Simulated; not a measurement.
# Geometry relaxation of Ag$_{4}$Au (part 1 of 2)

- system: Ag$_{4}$Au (slab, 5 atoms in the cell)
- method: DFT PBE+D3(BJ), scalar-relativistic, plane waves, PAW, no spin polarisation

The structure derives from an entry of the Crystallography Open Database. The input holds or restrains some coordinates. Forces given for the steps count only the free coordinates.

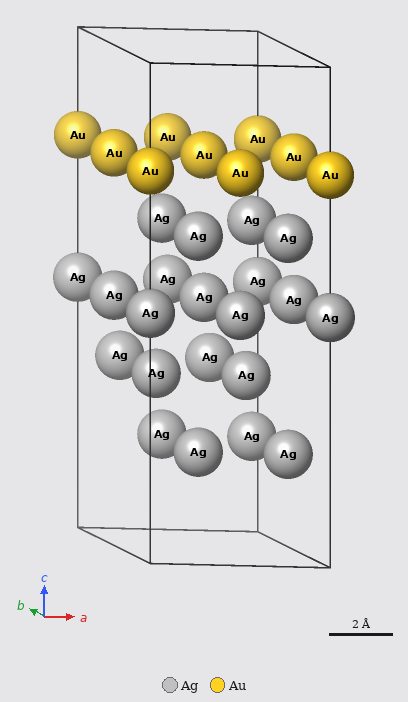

Figure 1. The input geometry (spheres-only view of the 2 × 2 repeat of the cell, with the vacuum cut short, seen slightly off an axis). An atom can appear more than once, as a periodic image.

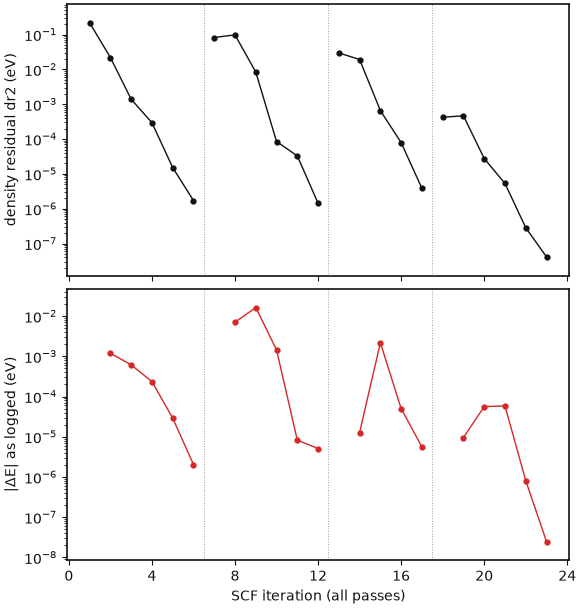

Figure 2. Convergence of the self-consistent field: density residual dr2 and size of the energy change against the SCF iteration. The dotted lines part the SCF passes of the relaxation: geometry steps, rejected trials and re-solves on a re-selected basis. The passes take 6, 6, 5 and 6 iterations.

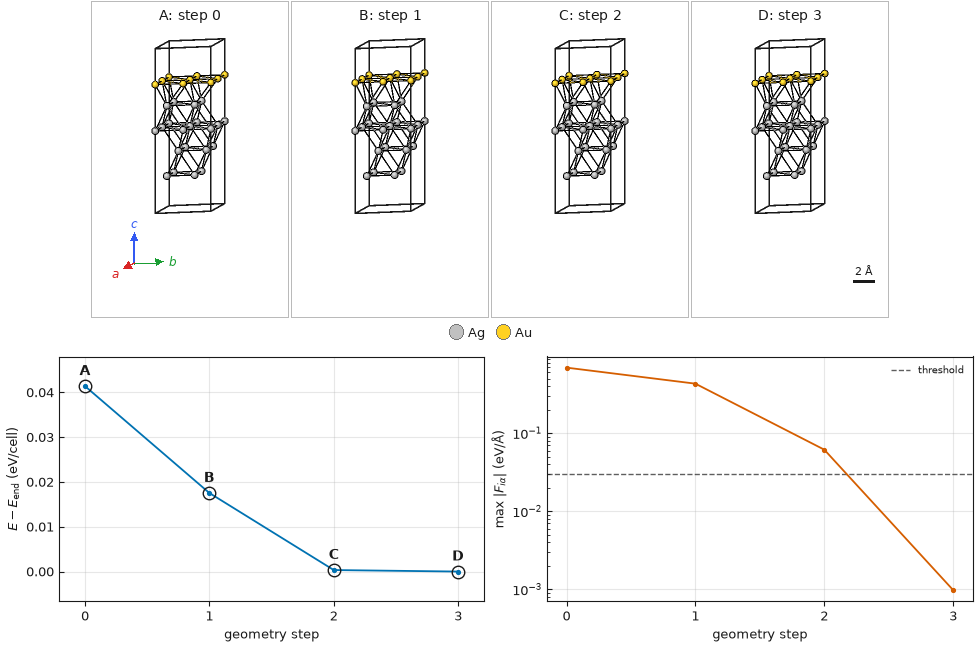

Figure 3. Frames of the restrained relaxation (ball-and-stick view of the 2 × 2 repeat of the cell, with the vacuum cut short, seen slightly off an axis) above the curves, on which the letters mark them (the first geometry is step 0 here and step 1 in the log).

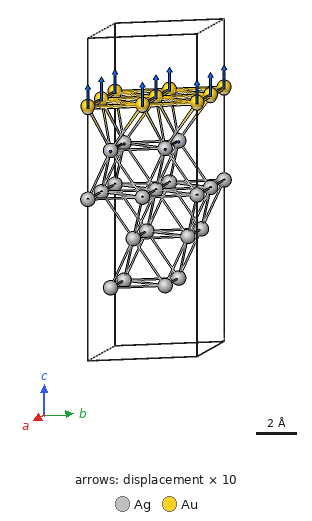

Figure 4. Start (faint) and end (solid) with the displacements as blue arrows, magnified 10 times (ball-and-stick view of the 2 × 2 repeat of the cell, with the vacuum cut short, seen slightly off an axis). Au5 moves most: 0.13 Å. By element the largest moves are Au 0.13 Å, Ag 0.02 Å. The lattice vectors keep their values. Among the contacts that change: Ag4–Au5 2.822 → 2.942 Å, Ag3–Ag4 2.890 → 2.867 Å, Ag2–Ag3 2.862 → 2.870 Å. Over 3 geometry steps the energy falls by 41.4 meV per cell of the calculation. The largest force component goes from 0.69 to 0.00098 eV/Å. (Atoms are counted from 1 in the order of the input.)

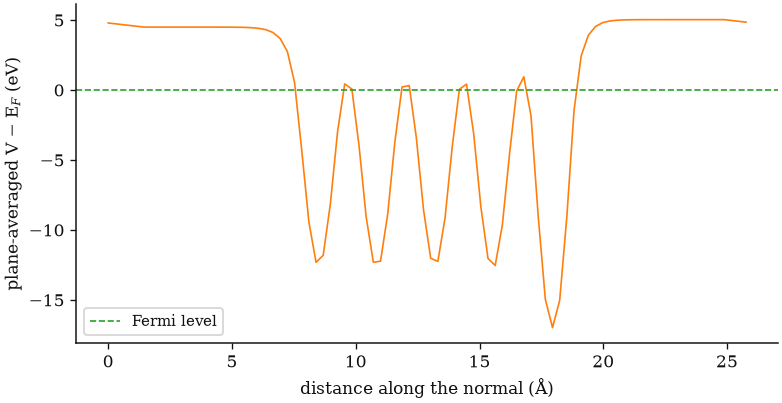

Figure 5. Plane average of the electrostatic potential energy of an electron across the cell, from the Fermi level. The vacuum level lies 5.03 eV above the Fermi level on the upper side and 4.50 eV on the lower.

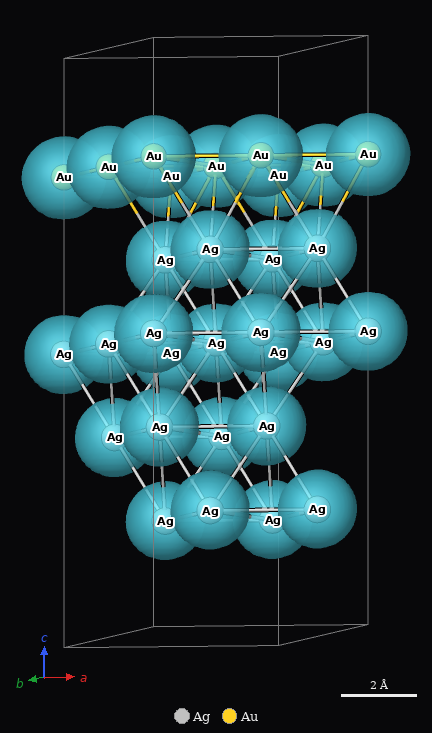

Figure 6. Isosurface of the valence electron density at 0.5 e/Å³ (cyan), seen at an oblique angle. Sticks mark near contacts. At this value the density breaks into separate islands; it holds about 85 % of the electrons treated as valence (semicore included). It is pinched off along the Ag–Ag (2.87 Å), Au–Au (2.88 Å) and Ag–Au (2.94 Å) contacts. On the grid the lowest density along these lines, outside the cores, is 0.23 e/Å³ (Ag–Ag, 2.87 Å), 0.29 e/Å³ (Au–Au, 2.88 Å) and 0.22 e/Å³ (Ag–Au, 2.94 Å). In a PAW calculation such maps are meaningful between the atoms, not at the nuclei.

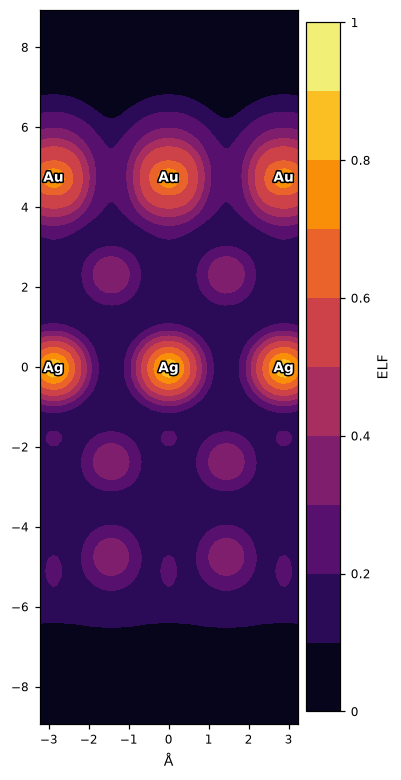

Figure 7. ELF on the (100) plane of the calculation cell, a cut from vacuum to vacuum. Ag–Ag (2.88 Å): the ELF is about 0.15 at the midpoint; no localised pair between them. Au–Au (2.88 Å): the ELF is about 0.25 at the midpoint; no shared electron pair. The strong features right at Ag and Au lie inside the PAW spheres (semicore, d or f shells) and say nothing about bonding.

The input and output of the run follow.

### The input
```yaml
crystal:
  lattice:
    - [2.8803129591, 0.0, 0.0]
    - [-1.4401564795, 2.4944241934, 0.0]
    - [0.0, 0.0, 26.0552970492]
  atoms:
    - { symbol: Ag, position: [0.6666666667, 0.3333333333, 0.3262292494] }
    - { symbol: Ag, position: [0.3333333333, 0.6666666667, 0.4164898087] }
    - { symbol: Ag, position: [0.0, 0.0, 0.5058891738] }
    - { symbol: Ag, position: [0.6666666667, 0.3333333333, 0.5966105664] }
    - { symbol: Au, position: [0.0, 0.0, 0.6841167651] }
basis:
  ecutwfc: 420
kpoints:
  mp_grid: { grid: [12, 12, 1] }
hamiltonian:
  xc: pbe
  dispersion: d3bj
scf:
  occupations: { method: gaussian, width: 0.1 }
output:
  forces: true
  eigenvalues: true
  write_density: true
  write_potential: true
  elf: true
  volumetric_format: npy
relax:
  adjacent_minimum: "off"
  f_tol: 0.03
  max_steps: 70
  constraints: [{ sites: [0, 1] }]
efield:
  axis: 3
  dipole_correction: true
```

Run as:
```bash
dft run input.yaml --threads 2 --pin off --max-ram 5120MiB --backend cpu --events-out ev --progress --plain --runs-dir out
```

### What the program printed
```
Engine: dft, x86_64-unknown-linux-gnu
Pseudopotentials: kind: paw
Pseudopotential: Ag, paw, valence charge 19, recommended cutoff 420 eV (normal), Ag.paw
Pseudopotential: Au, paw, valence charge 19, recommended cutoff 420 eV (normal), Au.paw
Functional definition: PBE
  parameter kappa = 0.804
  parameter beta = 0.06672455060314922
  exchange = pbe_x(kappa = kappa, mu = beta*pi^2/3)
  correlation = pbe_c(beta = beta)
Crystal: 5 atoms, lattice volume = 187.200 Å³
Basis set: ecut = 420 eV, 3663 PW (Γ), exchange–correlation on 40×40×360 points (8 copies of the dense FFT grid, shifted against one another)
Bands: 57, of which v1, the nominal top of the filled ones, is band 48 counted from 1 (47 counted from 0)
Symmetry: 6 space group operations
Space group: P3m1 (ITA 156), of the structure as read, at distance tolerance 5.7e-5 Å
k-points: 19 of 144 (time reversal used)
Non-local potential: Ag, projectors of the file, l = 0: 3, l = 1: 2, l = 2: 2, l = 3: 1
Non-local potential: Au, projectors of the file, l = 0: 3, l = 1: 2, l = 2: 2, l = 3: 1
PAW form: soft (Blöchl's): semilocal exchange-correlation on the pseudo side does not see the compensation charge
PAW one-centre angular grid: Ag, 590 points (default); XC on 64 Gauss nodes
PAW one-centre angular grid: Au, 590 points (default); XC on 64 Gauss nodes
Initial density: superposition of atomic densities (neutral atoms: chi_scale 0, normalization atom), corrected by the library's trained network
Initial wavefunctions: pseudopotential atomic-orbital guess
Functional: x = pbe(κ = 0.804, μ = 0.2195149727645171), c = pbe(β = 0.06672455060314922)
SCF iter   1: F=—  HF=-43513.343839 eV  |F-HF|=—  |Δ(HF+E_count)|=         —  Δρ=2.01e-3  dr2=2.17e-1  ethr=1.77e-3  p=-0.003 e·Å  D=-3.32e-3 V/Å  ΔV_dip=0.09 eV  dr2_dipole=1.51e-1  V_vac-E_F(+/−)=4.65/4.56 eV  ⟨swp⟩=7.8  Hψ=4471  notcnv=0  defer=19
efield: sawtooth ramp at fractional position 0.9552 (placed from the atoms, in the widest stretch of the axis that holds none; the zero of the levels goes with the place), width 0.1000; the density the first Hamiltonian is built on has a dipole p = -0.003 e·Å; the dipole correction subtracts the counter field D = -3.32e-3 V/Å, which shifts the + side's vacuum level by +0.09 eV against the − side's; the planar-averaged density in the ramp window peaks in size at 1.7e-5 e/Å³
preconditioner: auto → LDOS  [insulator: Δε(μ)=0.145 eV  Ē_g=9.494 eV  σ=0.100 eV  W_gap=0.66  n_scr=20 (ndim 8)  ℏωp=20.1 eV  f_vac=0.516  D(μ)=1.60/eV (n_scr^D=10)  ε∞_Penn≈5.5  β→1.0]
SCF iter   2: F=—  HF=-43513.345025 eV  |F-HF|=—  |Δ(HF+E_count)|=   1.19e-3  Δρ=1.38e-3  dr2=2.19e-2  ethr=2.28e-4  p=-0.021 e·Å  D=-2.05e-2 V/Å  ΔV_dip=0.53 eV  dr2_dipole=9.83e-3  V_vac-E_F(+/−)=5.03/4.49 eV  ⟨swp⟩=1.9  Hψ=1372  notcnv=0  defer=28
SCF iter   3: F=—  HF=-43513.344413 eV  |F-HF|=—  |Δ(HF+E_count)|=   6.12e-4  Δρ=6.08e-4  dr2=1.39e-3  ethr=2.30e-5  p=-0.017 e·Å  D=-1.60e-2 V/Å  ΔV_dip=0.42 eV  dr2_dipole=6.75e-5  V_vac-E_F(+/−)=4.91/4.50 eV  ⟨swp⟩=2.0  Hψ=1624  notcnv=0  defer=28
SCF iter   4: F=—  HF=-43513.344178 eV  |F-HF|=—  |Δ(HF+E_count)|=   2.35e-4  Δρ=2.32e-4  dr2=2.95e-4  ethr=1.47e-6  p=-0.017 e·Å  D=-1.68e-2 V/Å  ΔV_dip=0.44 eV  dr2_dipole=5.00e-5  V_vac-E_F(+/−)=4.94/4.50 eV  ⟨swp⟩=2.3  Hψ=1802  notcnv=0  defer=28
iter 5 did not close the SCF: its close was put off for the readings that it lacked (scf_convergence_deferred on its scf_iter line)
SCF iter   5: F=-43513.344135 eV  HF=-43513.344149 eV  |F-HF|=1.38e-5  |Δ(HF+E_count)|=   2.91e-5  Δρ=5.08e-5  dr2=1.52e-5  ethr=3.10e-7  p=-0.017 e·Å  D=-1.68e-2 V/Å  ΔV_dip=0.44 eV  dr2_dipole=1.19e-6  V_vac-E_F(+/−)=4.94/4.50 eV  ⟨swp⟩=2.4  Hψ=1625  notcnv=0  defer=27
SCF iter   6: F=-43513.344145 eV  HF=-43513.344147 eV  |F-HF|=1.28e-6  |Δ(HF+E_count)|=   2.04e-6  Δρ=2.28e-5  dr2=1.72e-6  ethr=1.60e-8  p=-0.018 e·Å  D=-1.69e-2 V/Å  ΔV_dip=0.44 eV  dr2_dipole=1.18e-7  V_vac-E_F(+/−)=4.94/4.50 eV  ⟨swp⟩=19.3  Hψ=10405  notcnv=0
SCF 1 converged in 6 iterations: F = -43513.344145 eV  dr2 = 1.72e-6
  greatest PAW one-centre occupation: 1.000 electrons in one spin orbital (limit 2), on the Ag atom at site 2 (counted from 0), in its partial waves of l = 0
relax step   1: F+E_penalty+E_count = -43513.34414530 eV  Δ(F+E_penalty+E_count) = +0.000e0 eV  max|allowed force component| = 6.927e-1 eV/Å  Δτ_max = 0.0000 Å  (6 SCF iters, dr2 threshold 2.25e-5 eV, accepted)
Initial density: handed on by an earlier stage of this run
Initial wavefunctions: those handed on with the density
iter 1 solved again at ethr=7.07e-5 eV; its pass at ethr=3.10e-3 eV (dr2=6.72e-2 eV) is discarded
SCF iter   1: F=—  HF=-43513.378680 eV  |F-HF|=—  |Δ(HF+E_count)|=         —  Δρ=4.90e-3  dr2=8.22e-2  ethr=7.07e-5  p=-0.018 e·Å  D=-1.69e-2 V/Å  ΔV_dip=0.44 eV  dr2_dipole=2.42e-2  V_vac-E_F(+/−)=4.98/4.54 eV  ⟨swp⟩=2.0  Hψ=4299  notcnv=0  defer=44
efield: sawtooth ramp at fractional position 0.9552 (handed on by an earlier solve), width 0.1000; the density the first Hamiltonian is built on has a dipole p = -0.018 e·Å; the dipole correction subtracts the counter field D = -1.69e-2 V/Å, which shifts the + side's vacuum level by +0.44 eV against the − side's; the planar-averaged density in the ramp window peaks in size at 1.2e-5 e/Å³
eigensolver tolerance schedule calibrated: the retry pair's looser diagonalisation under-reported the residual by θ = 0.18 (0.11/decade); ethr = c·dr2/N_el runs at the constant in force after the calibration composes with the one it found (an armed cap, an earlier calibration), c = 8.0e-2
preconditioner: auto → LDOS  [insulator: Δε(μ)=0.182 eV  Ē_g=9.414 eV  σ=0.100 eV  W_gap=0.67  n_scr=20 (ndim 8)  ℏωp=20.1 eV  f_vac=0.510  D(μ)=1.37/eV (n_scr^D=8)  ε∞_Penn≈5.6  β→1.0]
SCF iter   2: F=—  HF=-43513.385714 eV  |F-HF|=—  |Δ(HF+E_count)|=   7.03e-3  Δρ=3.53e-3  dr2=9.76e-2  ethr=6.94e-5  p=-0.019 e·Å  D=-1.79e-2 V/Å  ΔV_dip=0.47 eV  dr2_dipole=3.48e-4  V_vac-E_F(+/−)=4.91/4.44 eV  ⟨swp⟩=2.1  Hψ=1979  notcnv=0  defer=44
SCF iter   3: F=—  HF=-43513.369448 eV  |F-HF|=—  |Δ(HF+E_count)|=   1.63e-2  Δρ=1.10e-3  dr2=8.39e-3  ethr=6.94e-5  p=-0.029 e·Å  D=-2.80e-2 V/Å  ΔV_dip=0.73 eV  dr2_dipole=1.96e-3  V_vac-E_F(+/−)=5.22/4.49 eV  ⟨swp⟩=2.1  Hψ=2105  notcnv=0  defer=46
SCF iter   4: F=—  HF=-43513.367998 eV  |F-HF|=—  |Δ(HF+E_count)|=   1.45e-3  Δρ=2.42e-4  dr2=8.49e-5  ethr=7.08e-6  p=-0.024 e·Å  D=-2.36e-2 V/Å  ΔV_dip=0.61 eV  dr2_dipole=2.70e-8  V_vac-E_F(+/−)=5.12/4.50 eV  ⟨swp⟩=2.6  Hψ=1605  notcnv=0  defer=46
SCF iter   5: F=—  HF=-43513.368006 eV  |F-HF|=—  |Δ(HF+E_count)|=   8.23e-6  Δρ=1.12e-4  dr2=3.29e-5  ethr=2.53e-8  p=-0.024 e·Å  D=-2.34e-2 V/Å  ΔV_dip=0.61 eV  dr2_dipole=3.06e-6  V_vac-E_F(+/−)=5.11/4.50 eV  ⟨swp⟩=21.4  Hψ=12112  notcnv=0
SCF iter   6: F=-43513.368000 eV  HF=-43513.368001 eV  |F-HF|=3.78e-7  |Δ(HF+E_count)|=   5.09e-6  Δρ=2.13e-5  dr2=1.44e-6  ethr=2.53e-8  p=-0.024 e·Å  D=-2.32e-2 V/Å  ΔV_dip=0.60 eV  dr2_dipole=1.06e-11  V_vac-E_F(+/−)=5.11/4.50 eV  ⟨swp⟩=15.3  Hψ=10620  notcnv=0
SCF 2 converged in 6 iterations: F = -43513.368000 eV  dr2 = 1.44e-6
relax step   2: F+E_penalty+E_count = -43513.36800028 eV  Δ(F+E_penalty+E_count) = -2.385e-2 eV  max|allowed force component| = 4.317e-1 eV/Å  Δτ_max = 0.1881 Å  (6 SCF iters, dr2 threshold 3.00e-5 eV, accepted)
```

Run time: the PBE+D3(BJ) relaxation behind this (5 atoms in its input) took 26 s on 2 threads of Intel Xeon 6975P-C (Granite Rapids), with a peak memory of 0.58 GiB. The host was shared with other jobs. The program was a development build.
